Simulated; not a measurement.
**Magnetic state of MnS (Browneite) in F-43m, not its usual structure from several starts**

Aim: find out whether MnS (Browneite) in F-43m, not its usual structure carries moments, and which collinear order costs least.

Program: an electronic-structure code. Level of theory: PBEsol with U = 4 eV on Mn d; plane-wave spin-polarised DFT, collinear, default PAW files, self-consistent single point. Results are calculated unless marked as measured.

## (1) Set-up

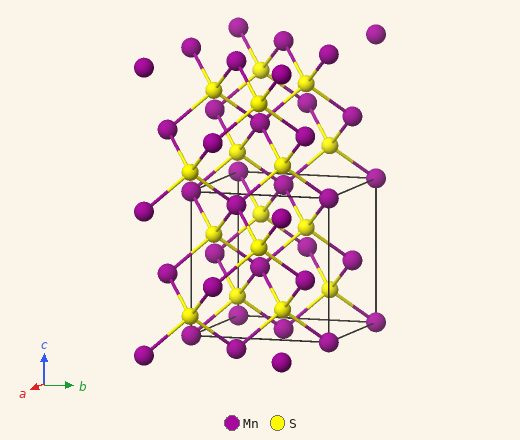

Start, viewed slightly off an axis; manganese purple, sulfur yellow. 2×1×2 cells are drawn. This picture shows the conventional cell, with its axes. Bonds to atoms that aren't drawn are left out. Some periodic images of atoms are drawn too.

## (2) Start 1: ferro +

The first start has every moment pointing the same way.

input.yaml

```yaml
crystal:
  lattice:
    - [0.0, 2.8, 2.8]
    - [2.8, 0.0, 2.8]
    - [2.8, 2.8, 0.0]
  atoms:
    - { symbol: Mn, position: [0.0, 0.0, 0.0], spin: 4.5 }
    - { symbol: S, position: [0.25, 0.25, 0.25] }
magnetization:
  spin_polarized: true
kpoints:
  mp_grid: { grid: [10, 10, 10] }
hamiltonian:
  xc: pbesol
  hubbard:
    sites: [{ species: Mn, l: d, u_eff: 4.0 }]
    projectors: ortho-atomic
scf:
  occupations: { method: fermi_dirac, width: 0.02 }
checkpoint:
  write: ground.run
  compress: false
  write_wavefunctions: false
  write_every: 100000
```

Started as:

```sh
> dft run input.yaml --threads 4 --pin off --max-ram 8192MiB --backend cpu --events-out ev --progress --plain --runs-dir out
```

Numbers of over 12 decimals in the logs are rounded to 6 here.

Output:

```text
Engine: dft, aarch64-unknown-linux-gnu
Pseudopotentials: kind: paw
Pseudopotential: Mn, paw, valence charge 15, recommended cutoff 420 eV (normal), Mn.paw
Pseudopotential: S, paw, valence charge 6, recommended cutoff 420 eV (normal), S.paw
Functional definition: PBEsol
  exchange = pbesol_x
  correlation = pbesol_c
Crystal: 2 atoms, lattice volume = 43.904 Å³
Basis set: ecut = 420 eV, 869 PW (Γ)
Bands: 17, of which v1, the nominal top of the filled ones, is band 11 counted from 1 (10 counted from 0)
Symmetry: 24 space group operations
Space group: F-43m (ITA 216), of the structure as read, at distance tolerance 3.5e-5 Å
Magnetic group: BNS 216.74 (UNI 1576), of the structure as read, at distance tolerance 3.5e-5 Å
k-points: 47 of 1000 (time reversal used)
Non-local potential: Mn, projectors of the file, l = 0: 3, l = 1: 2, l = 2: 3, l = 3: 1
Non-local potential: S, projectors of the file, l = 0: 2, l = 1: 2, l = 2: 2
PAW form: soft (Blöchl's): semilocal exchange-correlation on the pseudo side does not see the compensation charge
PAW frozen core: Mn, regenerated for the run's functional, and the local potential with it (the file was generated under x = pbe(κ = 0.804, μ = 0.219515), c = pbe(β = 0.066725))
PAW frozen core: S, regenerated for the run's functional, and the local potential with it (the file was generated under x = pbe(κ = 0.804, μ = 0.219515), c = pbe(β = 0.066725))
PAW one-centre angular grid: Mn, 590 points (default); XC on 64 Gauss nodes
PAW one-centre angular grid: S, 110 points (default); XC on 64 Gauss nodes
Initial density: superposition of atomic densities (chi_scale 0.1, normalization cell, long waves kept (reshape's long-wave potential 0.00 eV rms))
Starting moments: Σ|m| = 4.5 μB on 1 of 2 sites
Initial wavefunctions: pseudopotential atomic-orbital guess
Functional: x = pbesol(κ = 0.804, μ = 0.123457), c = pbesol(β = 0.046)
SCF iter   1: F=—  HF=-4753.629413 eV  |F-HF|=—  |Δ(HF+E_count)|=         —  Δρ=5.23e-2 (↑5.23e-2 ↓2.60e-2)  dr2=1.94e0  dr2_m=1.91e-1  M=5.000 μB ∫|m|=5.000 μB  β_m=1.00  ethr=3.10e-3  ⟨swp⟩=4.9  Hψ=7707  notcnv=0
preconditioner: auto → none  [insulator: Δε(μ)=0.762 eV  Ē_g=10.422 eV  σ=0.020 eV  W_gap=1.00  n_scr=14 (ndim 8)  ℏωp=20.2 eV  f_vac=0.000  D(μ)=0.00/eV (n_scr^D=0)  ε∞_Penn≈4.8]
SCF iter   2: F=—  HF=-4753.373198 eV  |F-HF|=—  |Δ(HF+E_count)|=   2.56e-1  Δρ=1.03e-2 (↑9.63e-3 ↓1.03e-2)  dr2=1.54e-1  dr2_m=7.93e-3  M=5.000 μB ∫|m|=5.000 μB  β_m=1.00  ethr=3.10e-3  ⟨swp⟩=2.8  Hψ=3762  notcnv=0  defer=149
SCF iter   3: F=—  HF=-4753.475194 eV  |F-HF|=—  |Δ(HF+E_count)|=   1.02e-1  Δρ=5.88e-3 (↑5.88e-3 ↓5.28e-3)  dr2=4.32e-2  dr2_m=6.43e-4  M=5.000 μB ∫|m|=5.000 μB  β_m=1.00  ethr=7.31e-4  ⟨swp⟩=2.5  Hψ=2474  notcnv=0  defer=149
SCF iter   4: F=—  HF=-4753.524948 eV  |F-HF|=—  |Δ(HF+E_count)|=   4.98e-2  Δρ=2.32e-3 (↑2.32e-3 ↓1.82e-3)  dr2=4.26e-3  dr2_m=1.10e-4  M=5.000 μB ∫|m|=5.000 μB  β_m=0.30  ethr=2.06e-4  ⟨swp⟩=2.3  Hψ=2347  notcnv=0  defer=149
Mixer restart at iter 4: flushing history
spin-set hold released at iteration 4 (site moments contracting): the magnetisation degrees of freedom join the quasi-Newton model from the next iteration; the mixer history was flushed
SCF iter   5: F=—  HF=-4753.548938 eV  |F-HF|=—  |Δ(HF+E_count)|=   2.40e-2  Δρ=1.53e-3 (↑1.53e-3 ↓1.19e-3)  dr2=1.67e-3  dr2_m=7.56e-5  M=5.000 μB ∫|m|=5.000 μB  β_m=0.64  ethr=2.03e-5  ⟨swp⟩=2.4  Hψ=2146  notcnv=0  defer=149
SCF iter   6: F=—  HF=-4753.572984 eV  |F-HF|=—  |Δ(HF+E_count)|=   2.40e-2  Δρ=7.09e-4 (↑7.09e-4 ↓4.58e-4)  dr2=7.61e-4  dr2_m=8.60e-6  M=5.000 μB ∫|m|=5.000 μB  β_m=0.53  ethr=7.94e-6  ⟨swp⟩=2.0  Hψ=2898  notcnv=0  defer=149
SCF iter   7: F=—  HF=-4753.572754 eV  |F-HF|=—  |Δ(HF+E_count)|=   2.30e-4  Δρ=2.35e-4 (↑2.35e-4 ↓1.38e-4)  dr2=3.24e-5  dr2_m=6.14e-6  M=5.000 μB ∫|m|=5.000 μB  β_m=0.47  ethr=3.62e-6  ⟨swp⟩=2.3  Hψ=2540  notcnv=0  defer=149
SCF iter   8: F=—  HF=-4753.572749 eV  |F-HF|=—  |Δ(HF+E_count)|=   4.93e-6  Δρ=6.95e-5 (↑6.95e-5 ↓6.32e-5)  dr2=9.01e-7  dr2_m=1.49e-6  M=5.000 μB ∫|m|=5.000 μB  β_m=0.67  ethr=1.54e-7  ⟨swp⟩=1.9  Hψ=2182  notcnv=0  defer=149
SCF iter   9: F=—  HF=-4753.572751 eV  |F-HF|=—  |Δ(HF+E_count)|=   1.99e-6  Δρ=2.73e-5 (↑2.73e-5 ↓1.57e-5)  dr2=1.30e-7  dr2_m=1.53e-7  M=5.000 μB ∫|m|=5.000 μB  β_m=0.73  ethr=4.29e-9  ⟨swp⟩=2.4  Hψ=2209  notcnv=0  defer=149
SCF iter  10: F=-4753.572751 eV  HF=-4753.572751 eV  |F-HF|=7.41e-9  |Δ(HF+E_count)|=   1.76e-7  Δρ=3.78e-6 (↑3.69e-6 ↓3.78e-6)  dr2=3.34e-10  dr2_m=5.47e-9  M=5.000 μB ∫|m|=5.000 μB  ethr=4.76e-10  ⟨swp⟩=3.0  Hψ=3208  notcnv=0
SCF 1 converged in 10 iterations: F = -4753.572751 eV  dr2 = 3.34e-10
  greatest PAW one-centre occupation: 1.003 electrons in one spin orbital (limit 2), on the Mn atom at site 0 (counted from 0), in its partial waves of l = 1
SCF converged after 10 iterations
Magnetization: 5.0000 μB (13.0000 up, 8.0000 down)
Absolute magnetization: 5.0000 μB (∫|ρ↑−ρ↓|)
Spin contamination: 0.0138 ħ² per cell (⟨S²⟩ above its minimum at these occupations)
Per-site moments (μB) at R_I (Å): [(4.343983, 1.000259), (0.046139, 1.000259)]
Free energy (F): -4753.572751 eV
Harris-Foulkes:  -4753.572751 eV  (|F-HF|=7.41e-9)
Internal energy: -4753.572751 eV  (E = F + TS)
E sigma→0 (E₀):  -4753.572751 eV
Fermi energy:    7.686675 eV
--- Per-component energies (eV) ---
  E_band       = -370.008667
  E_kinetic    = 404.187910
  E_local      = -2792.436631  (includes V_loc(G=0)·N_el)
  E_nonlocal   = 281.878652
  E_hartree    = 1142.105209
  E_xc         = -205.889230
  E_vxc        = -228.311886  (∫ρ·V_xc dr)
  E_hubbard    = 0.594529  (on-site DFT+U / exact-exchange correction)
  E_vhub       = -9.328774  (the Hubbard potential's part of the band-sum identity)
  E_paw        = -1860.147617  (= ΣΔE_a)
  E_vpaw       = -310.208732  (= ΣTr[D̂ρ^β])
  E_aug_tail   = -0.000008  (compensation charges beyond the density's cutoff)
  E_ewald      = -1724.097164
  E_core_change = 0.231600  (= ΣΔE_core)
  E_smearing   = -0.000000  (= −TS)
  E_closure    = 0.000000  (closes the sum)
  Σ components = -4753.572751   (vs F -4753.572751, Δ=0.00e0)
Occupation matrices written to <dir>
```

Wall time 1.6 s (4 threads of Arm Neoverse V2, shared host); peak memory 0.36 GiB; 5.6 s of CPU time.

Site moment by atom:

```
atom  site moment (μB)
 Mn1              4.34
  S2              0.05
```

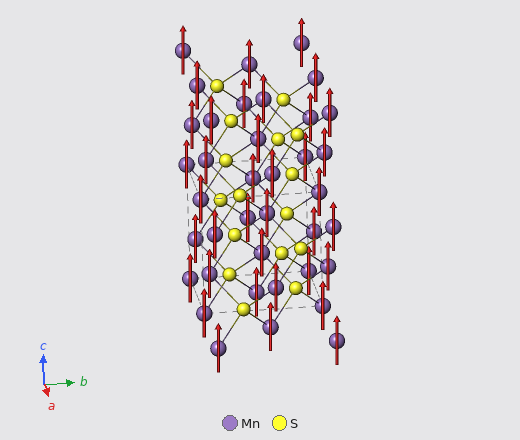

Site moment as arrows, the longest 4.34 μB. Up and down stand for the sign. Arrows give size and sign along the axis of quantisation, drawn up and down the page. Bonds to atoms that aren't drawn are left out. 2×1×2 conventional cells are drawn. Some periodic images of atoms are drawn too.

The run ends ferromagnetic, with moments up to 4.34 μB.

## (3) Run 2 (antiferro q=(0,1/2,1/2) +−)

Wavevectors q are in fractions of the reciprocal vectors of the first cell as typed.

Opposed moments come next; the k mesh has the same density, so that energies compare.

The shells start from the occupation matrices of the lowest run so far, in the hope that the orders share one orbital state.

The cell is doubled to 4 atoms to hold this order.

input.yaml

```yaml
crystal:
  lattice:
    - [0.0, 2.8, 2.8]
    - [5.6, 0.0, 5.6]
    - [5.6, 2.8, 2.8]
  atoms:
    - { symbol: Mn, position: [0.0, 0.0, 0.0], spin: 4.5 }
    - { symbol: Mn, position: [0.0, 0.5, 0.0], spin: -4.5 }
    - { symbol: S, position: [0.25, 0.0, 0.25] }
    - { symbol: S, position: [0.25, 0.5, 0.25] }
magnetization:
  spin_polarized: true
kpoints:
  mp_grid: { grid: [10, 5, 10] }
hamiltonian:
  xc: pbesol
  hubbard:
    occupation_matrices:
      a0_more:
        matrix:
          - [0.9962, 0.0, 0.0, 0.0, 0.0]
          - [0.0, 0.9928, 0.0, 0.0, 0.0]
          - [0.0, 0.0, 0.9928, 0.0, 0.0]
          - [0.0, 0.0, 0.0, 0.9962, 0.0]
          - [0.0, 0.0, 0.0, 0.0, 0.9928]
      a0_less:
        matrix:
          - [0.0259, 0.0, 0.0, 0.0, 0.0]
          - [0.0, 0.0788, 0.0, 0.0, 0.0]
          - [0.0, 0.0, 0.0788, 0.0, 0.0]
          - [0.0, 0.0, 0.0, 0.0259, 0.0]
          - [0.0, 0.0, 0.0, 0.0, 0.0788]
    sites:
      - { site: 0, l: d, u_eff: 4.0, starting_ns: [{ spin: up, occupation_matrix: a0_more }, { spin: down, occupation_matrix: a0_less }] }
      - { site: 1, l: d, u_eff: 4.0, starting_ns: [{ spin: up, occupation_matrix: a0_less }, { spin: down, occupation_matrix: a0_more }] }
    projectors: ortho-atomic
scf:
  occupations: { method: fermi_dirac, width: 0.02 }
  lower_state_search: "off"
checkpoint:
  write: ground.run
  compress: false
  write_wavefunctions: false
  write_every: 100000
output:
  write_density: true
  write_potential: true
  elf: true
  volumetric_format: npy
```

Output:

```text
[...]
Crystal: 4 atoms, lattice volume = 87.808 Å³
Basis set: ecut = 420 eV, 1715 PW (Γ)
Bands: 31, of which v1, the nominal top of the filled ones, is band 21 counted from 1 (20 counted from 0)
Symmetry: 8 space group operations
[...]
k-points: 63 of 500 (time reversal used)
[...]
Starting moments: Σ|m| = 9 μB on 2 of 4 sites
Starting magnetic order: antiferromagnet; a translation exchanges its spin sublattices: spin-degenerate at every k-point
[...]
SCF iter   1: F=—  HF=-9507.651735 eV  |F-HF|=—  |Δ(HF+E_count)|=         —  Δρ=4.14e-2 (↑4.14e-2 ↓4.14e-2)  dr2=4.61e0  dr2_m=2.33e-1  M=0.000 μB ∫|m|=9.213 μB  β_m=1.00  ethr=3.10e-3  ⟨swp⟩=5.7  Hψ=7921  notcnv=0
[...]
spin=Collinear: Resta preconditioning applied to the charge; magnetization (m = ρ↑ − ρ↓) channel mixes plain (no charge-response kernel on spin).
SCF iter   2: F=—  HF=-9507.238653 eV  |F-HF|=—  |Δ(HF+E_count)|=   4.13e-1  Δρ=1.58e-2 (↑1.58e-2 ↓1.58e-2)  dr2=8.02e-1  dr2_m=4.52e-2  M=0.000 μB ∫|m|=9.484 μB  β_m=1.00  ethr=3.10e-3  ⟨swp⟩=3.0  Hψ=4342  notcnv=0  defer=231
[...]
SCF iter  14: F=-9507.346418 eV  HF=-9507.346418 eV  |F-HF|=2.76e-8  |Δ(HF+E_count)|=   8.12e-9  Δρ=3.29e-6 (↑3.29e-6 ↓3.29e-6)  dr2=2.61e-8  dr2_m=1.30e-9  M=0.000 μB ∫|m|=9.635 μB  ethr=1.89e-11  ⟨swp⟩=1.3  Hψ=5522  notcnv=0
SCF 1 converged in 14 iterations: F = -9507.346418 eV  dr2 = 2.61e-8
[...]
SCF converged after 14 iterations
an eigenvalue changed by more than its tolerance at an iteration that met the thresholds in force, so the SCF went on 2 times, its first undamped step at iteration 13: the last check found none over its tolerance
Magnetization: 0.0000 μB (21.0000 up, 21.0000 down)
Absolute magnetization: 9.6342 μB (∫|ρ↑−ρ↓|, with the PAW one-centre terms)
[...]
Per-site moments (μB) at R_I (Å): [(4.270622, 1.000259), (-4.270622, 1.000259), (-4.3089729539075875e-16, 1.000259), (4.866695081320608e-16, 1.000259)]
Free energy (F): -9507.346418 eV
[...]
Internal energy: -9507.346418 eV  (E = F + TS)
E sigma→0 (E₀):  -9507.346418 eV
Fermi energy:    7.329702 eV
[...]
--- Specified on-site occupations, and those of the state reported ---
  electrons in the specified blocks: 10.5180 specified, 10.6037 found
  site 1 (l=d) ↑: largest change of an orbital's occupation 0.0178; electrons 0.2882 specified, 0.3401 found; spectral distance 0.0252
  site 0 (l=d) ↓: largest change of an orbital's occupation 0.0178; electrons 0.2882 specified, 0.3401 found; spectral distance 0.0252
[...]
--- Band table (eV; the first three rows and the last of 126) ---
  k-point 0 ↑: bands = [... 17 lower, 4.1108, 5.6193, 5.9891, 5.9891, 8.6294, 9.4158, 9.5869, 10.0488, ... 6 higher]
  k-point 1 ↑: bands = [... 17 lower, 4.1831, 5.4233, 5.7828, 5.9678, 9.0026, 9.5777, 9.6726, 10.0427, ... 6 higher]
  k-point 2 ↑: bands = [... 17 lower, 4.3681, 4.8898, 5.6243, 5.9183, 9.5390, 9.7213, 10.0331, 10.0998, ... 6 higher]
  k-point 62 ↓: bands = [... 17 lower, 3.7699, 3.9601, 3.9601, 4.3294, 9.2633, 9.2633, 9.8201, 10.1509, ... 6 higher]
Occupation matrices written to <dir>
```

It took 6.4 s on 4 threads; peak memory 0.56 GiB.

Site moment by atom:

```csv
atom,site moment (μB)
Mn1,4.27
Mn2,-4.27
S3,0.00
S4,0.00
```

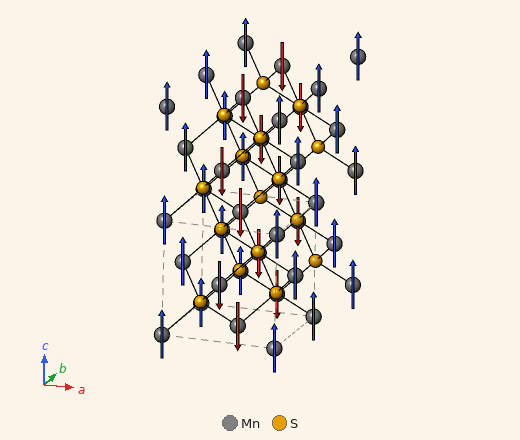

Site moment as arrows, the longest 4.27 μB. Up and down stand for the sign. Arrows give size and sign along the axis of quantisation, drawn up and down the page. The two directions have two colours. Bonds to atoms that aren't drawn are left out. 1×2×2 conventional cells are drawn. Some periodic images of atoms are drawn too.

The run ends antiferromagnetic, with moments up to 4.27 μB, 50.2 meV an atom below the first run in free energy.

(Part 1 of 2 ends here.)

[Logs and program files are shortened in this print: banners, set-up blocks, solver, clock and traceback lines can be left out without a mark of their own.]

[Logs are printed without paths, hosts, clocks, repeated set-up lines and the standing remarks that a program may print on its own settings, such as how far it seeks lower states.]

[Hosts, paths, dates, database ids (printed as entryN), source tags and the programs' standing remarks are cut or masked in the printed files.]

[Where a cell is said to come from a database of computed structures, the database is the Materials Project.]
